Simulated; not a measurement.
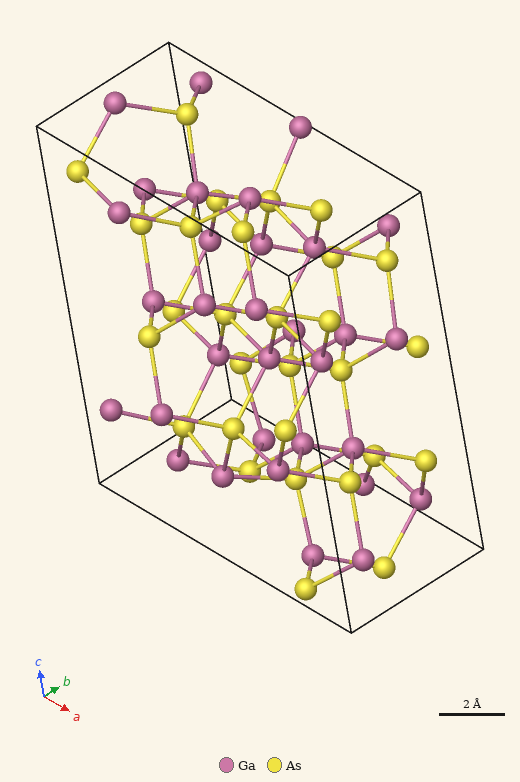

Figure 1. The structure (ball-and-stick view of the cell of the calculation, seen slightly off an axis). Near neighbours in the crystal (not all of them lie inside the picture): Ga has 3 As at 2.48 to 2.57 Å; Ga has 4 As at 2.44 to 2.51 Å; As has 4 Ga at 2.44 to 2.57 Å.

# Run report: Ga$_{24}$As$_{23}$, single-point calculation (part 1 of 2)

- system: Ga$_{24}$As$_{23}$ (defect cell, 47 atoms in the cell)
- method: DFT PBE, scalar-relativistic, plane waves, PAW, spin-polarised

The structure derives from a Materials Project entry.

What the program printed:
```
Warning: checkpoint.read: spin seed differs: saved d55ae4251290…, current 41879481ceb7…; the loaded state replaces the seed-built initial guess (but the starting_ns of a DFT+U solve that opens without the state's occupation matrices), so the run may converge into the producing seed's basin, or, where the symmetry group that follows from this deck's starting moments and starting_ns does not hold the saved magnetisation, lose that magnetisation at its first build. Where atoms have moved since the state was saved, this difference can also decide whether moments are moved with them. A self-consistent run of this deck without the state starts from its starting moments and, under a DFT+U term, its starting_ns
scf.n_extra_bands = 17 over 329 filled bands (N_el = 657.0): the run solves 346 bands
Engine: dft, aarch64-unknown-linux-gnu
Pseudopotentials: kind: paw
Pseudopotential: Ga, paw, valence charge 13, recommended cutoff 420 eV (normal), Ga.paw
Pseudopotential: As, paw, valence charge 15, recommended cutoff 420 eV (normal), As.paw
Functional definition: PBE
  parameter kappa = 0.804
  parameter beta = 0.06672455060314922
  exchange = pbe_x(kappa = kappa, mu = beta*pi^2/3)
  correlation = pbe_c(beta = beta)
Crystal: 47 atoms, lattice volume = 1091.611 Å³
Basis set: ecut = 420 eV, 21217 PW (Γ), exchange–correlation on 128×128×192 points (8 copies of the dense FFT grid, shifted against one another)
Bands: 346, of which v1, the nominal top of the filled ones, is band 329 counted from 1 (328 counted from 0)
Symmetry: 1 space group operations
Space group: P1 (ITA 1), of the structure as read, at distance tolerance 1.0e-4 Å
k-points: 8
Non-local potential: Ga, projectors of the file, l = 0: 2, l = 1: 2, l = 2: 3, l = 3: 1
Non-local potential: As, projectors of the file, l = 0: 2, l = 1: 2, l = 2: 3, l = 3: 1
PAW form: soft (Blöchl's): semilocal exchange-correlation on the pseudo side does not see the compensation charge
PAW one-centre angular grid: Ga, 590 points (default); XC on 64 Gauss nodes
PAW one-centre angular grid: As, 590 points (default); XC on 64 Gauss nodes
Initial density: read from a saved state, or passed on in memory by an earlier SCF of this step, an earlier step, the calling program or the single point that the run made first
Stability of the state it starts from, as read at its close in the collinear treatment: not read negative (Ritz values of 1 − χ₀K, real part plus size of imaginary part, from 0.92 to 0.95, by its mixing steps under no symmetry); its run was given moments
Initial wavefunctions: pseudopotential atomic-orbital guess
Functional: x = pbe(κ = 0.804, μ = 0.2195149727645171), c = pbe(β = 0.06672455060314922)
iter 1 solved again at ethr=1.27e-7 eV; its pass at ethr=3.10e-3 eV (dr2=8.33e-4 eV) is discarded
SCF iter   1: F=—  HF=-202496.700987 eV  |F-HF|=—  |Δ(HF+E_count)|=         —  Δρ=7.47e-7 (↑7.31e-7 ↓7.47e-7)  dr2=4.36e-8  dr2_m=5.90e-11  M=0.000 μB ∫|m|=0.000 μB  β_m=0.30  ethr=1.27e-7  ⟨swp⟩=2.8  Hψ=33998  notcnv=0
eigensolver tolerance schedule: the retry pair's looser diagonalisation over-reported the residual by 19118.89 of it (diagonalisation noise at 3.59 of the residual, at the tolerance the schedule requests for it); recorded, not acted on — ethr = c·dr2/N_el stays at c = 1.0e-1
preconditioner: auto → Kerker (q_TF=auto, 2.507 Å⁻¹)  [metal: Δε(μ)=0.037 eV  Ē_g=12.474 eV  σ=0.050 eV  W_gap=0.40  n_scr=300 (ndim 8)  ℏωp=23.2 eV  f_vac=0.072  D(μ)=5.69/eV (n_scr^D=14)]
spin=Collinear: Kerker preconditioning applied to the charge; magnetization (m = ρ↑ − ρ↓) channel mixes plain (no charge-response kernel on spin).
SCF iter   2: F=—  HF=-202496.701345 eV  |F-HF|=—  |Δ(HF+E_count)|=   3.58e-4  Δρ=4.96e-7 (↑4.94e-7 ↓4.96e-7)  dr2=2.70e-8  dr2_m=4.27e-11  M=0.000 μB ∫|m|=0.000 μB  β_m=0.33  ethr=6.63e-12  ⟨swp⟩=6.1  Hψ=25987  notcnv=0
SCF iter   3: F=-202496.701345 eV  HF=-202496.701345 eV  |F-HF|=1.38e-8  |Δ(HF+E_count)|=   3.49e-9  Δρ=3.09e-7 (↑3.09e-7 ↓3.09e-7)  dr2=1.99e-8  dr2_m=3.24e-11  M=0.000 μB ∫|m|=0.000 μB  ethr=4.11e-12  ⟨swp⟩=2.0  Hψ=15631  notcnv=0
SCF 1 converged in 3 iterations: F = -202496.701345 eV  dr2 = 1.99e-8
  greatest PAW one-centre occupation: 0.999 electrons in one spin orbital (limit 2), on the As atom at site 37 (counted from 0), in its partial waves of l = 2
NSCF: frozen V_eff on 8 k-points
SCF converged after 3 iterations
Magnetization: 0.0001 μB (328.5000 up, 328.5000 down)
Absolute magnetization: 0.0001 μB (∫|ρ↑−ρ↓|, with the PAW one-centre terms)
Spin contamination: 0.0000 ħ² per cell (⟨S²⟩ above its minimum at these occupations)
Per-site moments (μB) at R_I (Å): [(8.727262436933448e-6, 1.0389782930264038), (4.5094997094320995e-9, 1.0059515052006096), (1.9189144397418892e-7, 1.0097085509485277), (7.491742214376136e-8, 1.0102273950533789), (1.531776023433735e-7, 1.0112492910061206), (2.8627310149342793e-8, 1.0127429245640704), (4.0197100679143524e-8, 1.011644179154435), (2.9100345110136862e-8, 1.0110708382195952), (2.6177201295449156e-7, 1.0110637074296505), (3.3434480728818264e-8, 1.0138408676475792), (1.626858585840786e-7, 1.0123358806831333), (2.370108983146434e-7, 1.011698890529429), (1.7356491238952367e-7, 1.0100294422077956), (5.415825249537775e-6, 1.0367845147967223), (1.1102843014337305e-6, 1.0107850454662346), (1.0102602424421558e-7, 1.0230551328331816), (1.0493952169921942e-7, 1.0115375618850084), (1.8829446551617237e-7, 1.0148526074926476), (5.905291687351873e-9, 1.013883650176688), (5.806586898939064e-8, 1.0121664516180515), (1.0899878333132642e-7, 1.0089406721427066), (9.12971476933044e-8, 1.015378116095036), (7.490907820699027e-7, 1.0314527638961215), (1.2252084949694456e-6, 1.0089526086866725), (4.5604945058510206e-8, 1.0089526086866725), (3.064146775518785e-7, 1.0183880679842847), (-1.5889161707147924e-7, 1.0115375618850084), (1.5267689235881398e-6, 1.0252682313870434), (-2.2237688489856448e-7, 1.01206823958642), (5.3815886242103525e-9, 1.0121664516180515), (2.6357561252157125e-8, 1.0130125184674696), (1.2785092021576149e-6, 1.024553648842422), (-1.0062403250112551e-7, 1.0109389597070204), (7.815365531933862e-7, 1.0089406721427066), (-6.799882989055926e-8, 1.0193093565857294), (7.132035768915306e-8, 1.0102273950533789), (1.3842181936203513e-6, 1.0059515052006096), (2.7290237041455563e-6, 1.0111437660679836), (-3.137175029293097e-7, 1.014806707150644), (3.0608275110636324e-8, 1.0097085509485277), (9.750522756262603e-8, 1.012086937987767), (-7.544360730655993e-8, 1.012584101569017), (3.1295775102564323e-8, 1.0124024864928751), (-5.708462718610147e-8, 1.0110637074296505), (2.2316779049917388e-8, 1.0110708382195952), (3.494572004982226e-7, 1.0097125934870863), (1.3732050897126965e-6, 1.011698890529429)]
Free energy (F): -202496.701345 eV
Harris-Foulkes:  -202496.701345 eV  (|F-HF|=1.38e-8)
Internal energy: -202496.694235 eV  (E = F + TS)
E sigma→0 (E₀):  -202496.697790 eV
Entropy (-TS):   -0.007110 eV (-0.151 meV/atom)
Fermi energy:    8.177045 eV
--- Per-component energies (eV) ---
  E_band       = -7454.219740
  E_kinetic    = 5141.988771
  E_local      = -93087.202726  (includes V_loc(G=0)·N_el)
  E_nonlocal   = -5231.866310
  E_hartree    = 46732.717042
  E_xc         = -3473.829495
  E_vxc        = -3206.266909  (∫ρ·V_xc dr)
  E_paw        = -89943.781862  (= ΣΔE_a)
  E_vpaw       = -4536.307764  (= ΣTr[D̂ρ^β])
  E_aug_tail   = -0.002672  (compensation charges beyond the density's cutoff)
  E_ewald      = -62634.716982
  E_smearing   = -0.007110  (= −TS)
  E_closure    = 0.000000  (closes the sum)
  Σ components = -202496.701345   (vs F -202496.701345, Δ=0.00e0)
--- Forces (eV/Å), atoms counted from 1 ---
  atom   1  Ga     0.00531931     0.00276884    -0.01797113
  atom   2  Ga    -0.00079355    -0.00032548     0.00310015
  atom   3  Ga    -0.00089643     0.00296478     0.00358989
  atom   4  Ga    -0.00161018    -0.00044137     0.00193039
  atom   5  Ga    -0.00126626    -0.00028085    -0.00236891
  atom   6  Ga     0.00520475    -0.00061041     0.00280034
  atom   7  Ga    -0.00050833     0.00131177     0.00034280
  atom   8  Ga    -0.00068011     0.00032413     0.00078506
  atom   9  Ga     0.00082058     0.00211363    -0.00157766
  atom  10  Ga     0.00538234    -0.00167241     0.00308386
  atom  11  Ga    -0.00240024     0.00169110     0.00225919
  atom  12  Ga    -0.00096922    -0.00120420     0.00495737
  atom  13  Ga     0.00131971    -0.00213884    -0.00250292
  atom  14  Ga    -0.01012612    -0.00021491     0.00736919
  atom  15  Ga    -0.00117651     0.00111354    -0.00454461
  atom  16  Ga     0.00434017    -0.01536409    -0.00298790
  atom  17  Ga     0.00132191    -0.00061334    -0.00019325
  atom  18  Ga    -0.00085296    -0.00423210    -0.00050234
  atom  19  Ga    -0.00080857    -0.00106296     0.00015178
  atom  20  Ga     0.00013200     0.00118418    -0.00104525
  atom  21  Ga    -0.00056752    -0.00395395    -0.00075014
  atom  22  Ga     0.00252964     0.00170499    -0.00061373
  atom  23  Ga     0.02202858     0.00292389     0.00196105
  atom  24  Ga     0.00036363     0.00065940    -0.00370726
  atom  25  As    -0.00039470    -0.00017372     0.00302693
  atom  26  As    -0.00206981     0.00446085    -0.00234132
  atom  27  As     0.00246560    -0.00018292    -0.00430521
  atom  28  As    -0.00460496    -0.00042961     0.00285064
  atom  29  As    -0.00188511     0.00534095     0.00334986
  atom  30  As    -0.00071067    -0.00226580    -0.00118459
  atom  31  As     0.00126442     0.00157006    -0.00044695
  atom  32  As    -0.00020479     0.00428114     0.00290822
  atom  33  As    -0.00687322    -0.00175292     0.00255237
  atom  34  As     0.00085050    -0.00215138    -0.00487225
  atom  35  As    -0.00465417    -0.00023153    -0.00336070
  atom  36  As    -0.00422043     0.00347469     0.00040289
  atom  37  As     0.00037436     0.00053504    -0.00491538
  atom  38  As     0.00081209    -0.00363926     0.00409403
  atom  39  As     0.00196058     0.00211483     0.00236899
  atom  40  As    -0.00240403     0.00229694    -0.00167454
  atom  41  As    -0.00217863     0.00017346    -0.00159501
  atom  42  As    -0.00050874    -0.00125236     0.00095450
  atom  43  As     0.00152755     0.00020590     0.00171330
  atom  44  As    -0.00353292     0.00112656    -0.00156270
  atom  45  As    -0.00125198     0.00136721    -0.00091804
  atom  46  As    -0.00179233    -0.00195535     0.00438646
  atom  47  As     0.00192422     0.00044111     0.00500123
  max |Σ_I F_I| component: 1.28e-6 eV/Å
--- Band table (eV; the first three rows and the last of 16) ---
  k-point 0 ↑: bands = ["-27.4072", "-27.4056", "-27.4026", "-27.3961", "-27.3942", "-27.3937", "-27.3883", "-27.3873", "-27.3869", "-27.3861", ... 136 levels left out ..., "-6.9620", "-6.9615", "-6.9561", "-6.9546", "-6.9514", "-6.9497", "-6.9429", "-6.9413", "-6.9398", "-6.9387", "-6.9364", "-6.9335", "-6.9324", "-6.9308", "-6.9303", "-6.9281", "-6.9263", "-6.9247", "-6.9226", "-6.9203", "-6.9200", "-6.9177", "-6.9166", "-6.9151", "-6.9138", "-6.9133", "-6.9119", "-6.9111", "-6.9086",
      "-6.9081", "-6.9071", "-6.9057", "-6.9051", "-6.9030", "-6.9026", "-6.9015", "-6.9010", "-6.8995", "-6.8992", "-6.8975", "-6.8963", "-6.8950", "-6.8934", "-6.8921", "-6.8917", "-6.8898", "-6.8895", "-6.8875", "-6.8864", "-6.8842", "-6.8829", "-6.8818", "-6.8797", "-6.8758", "-6.8745", "-6.8726", "-6.8715", "-6.8696", "-6.8683", "-6.8680", "-6.8660", "-6.8650", "-6.8645", "-6.8611", "-6.8600", "-6.8576", "-6.8559", "-6.8549", "-6.8528",
      "-6.8512", "-6.8489", "-6.8447", "-6.8419", "-6.8405", "-6.8381", "-6.8350", "-6.8340", "-6.8322", "-6.8304", "-6.8285", "-6.8262", "-6.8217", "-6.8211", "-6.8158", "-6.8132", "-6.8099", "-6.8086", "-6.8067", "-6.8035", "-4.7468", "-3.9757", "-3.9382", "-3.4174", "-3.4131", "-3.4066", "-3.3971", "-3.3954", "-3.3753", "-3.3475", "-3.2494", "-3.0905", "-3.0074", "-2.7448", "-2.7263", "-2.7212", "-2.6767", "-2.5636", "-2.5516", "-2.5393",
      "-2.5272", "-2.4958", "-2.3691", "0.9161", "1.1854", "1.2526", "1.2815", "1.3103", "1.3180", "1.3710", "1.4738", "1.6103", "1.7110", "1.7867", "1.8309", "1.9582", "2.2483", "2.5953", "2.6067", "2.6176", "2.6367", "2.6712", "2.8794", "2.9073", "3.5091", "3.5165", "3.7029", "3.9267", "4.0088", "4.0972", "4.1448", "4.8955", "4.9078", "4.9438", "4.9804", "5.1592", "5.1769", "5.2023", "5.2368", "5.3587",
      "5.4284", "5.5019", "5.5733", "5.6195", "5.6309", "5.6394", "5.6485", "5.6515", "5.6576", "5.6945", "5.7705", "5.7796", "5.7874", "5.7978", "5.8006", "5.8428", "5.8599", "5.8672", "5.8934", "5.9565", "5.9750", "5.9929", "6.0976", "6.3375", "6.4183", "6.4543", "6.6789", "6.7462", "6.7660", "6.8198", "7.3220", "7.4892", "7.5500", "8.4225", "8.6124", "8.6314", "8.8544", "8.8824", "9.1867", "9.2419",
      "9.2747", "9.4319", "9.5516", "10.1562", "10.1889", "10.3409", "10.6347", "10.6986", "10.7035", "10.7300", "10.7722"]
```

Cost: the run behind this (47 atoms in its input, 3 SCF iterations) needed 12 min of wall time on 8 threads of Arm Neoverse N1, with a peak memory of 14 GiB. The command was `dft run input.yaml --threads 8 --pin off --max-ram 16384MiB --backend cpu --events-out ev --progress --plain --runs-dir out`. The host was shared with other jobs. The program was a development build.
